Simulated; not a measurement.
# Taking charge from the 2p level of O⁺ in fractions

Aim: follow energy and eigenvalue as charge leaves the 2p level of O⁺ bit by bit, and test Janak's theorem, Slater's transition state and the straight-line condition.

Program: a radial shooting solver on a logarithmic mesh, Libxc functionals. Level of theory: Dirac Kohn-Sham, PBE, spin-unpolarised, spherical densities, point nucleus; open shells are shared between the two j in proportion to 2j + 1. These are calculated values, not measurements, unless marked.

### 1 What is computed

* element: oxygen (Z = 8)
* charge: +1
* electrons: 7
* configuration: [He] 2s2 2p3

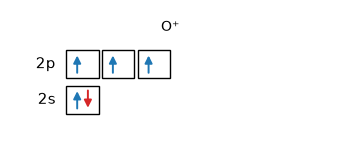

The shells outside the core, filled by Hund's rule for the drawing.

### 2 Start: [He] 2s2 2p3

The run's settings:

```text
Z 8
configuration [He] 2s2 2p3
relativity Dirac
functional pbe,pbe
spin unpolarised
j_filling average
nucleus point
c 137.035999084
```

Command:

```console
python run_ks.py task.json out
```

All runs below come from this command, one after another.

### 3 0.25 electron removed from 2p

Settings, as their differences from step 2:

```diff
@@ -1,3 +1,3 @@
 Z 8
-configuration [He] 2s2 2p3
+configuration [He] 2s2 2p2.75
 relativity Dirac
```

### 4 0.5 electron removed from 2p

Settings, as their differences from step 3:

```diff
@@ -1,3 +1,3 @@
 Z 8
-configuration [He] 2s2 2p2.75
+configuration [He] 2s2 2p2.5
 relativity Dirac
```

### 5 0.75 electron removed from 2p

Settings, as their differences from step 4:

```diff
@@ -1,3 +1,3 @@
 Z 8
-configuration [He] 2s2 2p2.5
+configuration [He] 2s2 2p2.25
 relativity Dirac
```

### 6 1 electron removed from 2p

Settings, as their differences from step 5:

```diff
@@ -1,3 +1,3 @@
 Z 8
-configuration [He] 2s2 2p2.25
+configuration [He] 2s2 2p2
 relativity Dirac
```

Q: Predict the outcome of this session. Wanted: for each run, removed; E − E(0); eigenvalue; E minus straight line.

**Answer**, as computed:

| removed (e) | E − E(0) (eV) | eigenvalue (eV) | E minus straight line (eV) |
| --- | --- | --- | --- |
| 0 | 0.000 | -24.449 | 0.000 |
| 0.25 | 6.658 | -28.853 | -1.738 |
| 0.5 | 14.443 | -33.457 | -2.350 |
| 0.75 | 23.403 | -38.255 | -1.787 |
| 1 | 33.586 | -43.241 | 0.000 |

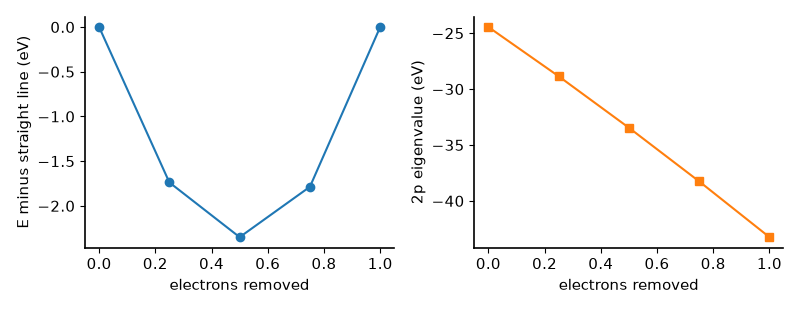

Left: the energy against the straight line between the ends. Right: the eigenvalue of the level emptied.

Removing the whole electron costs 33.586 eV, against 24.449 eV from minus the starting eigenvalue. Slater's transition state, half an electron removed, gives 33.457 eV. The trapezoid integral of minus the eigenvalue gives 33.602 eV over the range, against 33.586 eV from the energies (Janak's theorem). The eigenvalue moves by 18.8 eV per electron. E bends below the straight line by 2.35 eV at 0.5 electron removed: the delocalisation error of the functional. NIST lists 35.121 eV (measured) for the ionisation energy of O⁺.

**Sources of the measured values.**

NIST reports: ionisation energy of O⁺ 35.1211 eV.

Timing: 5 timed runs behind this needed 0.04 s of wall time each, on one thread of Arm Neoverse V2. The hosts were shared, so the times are rough.
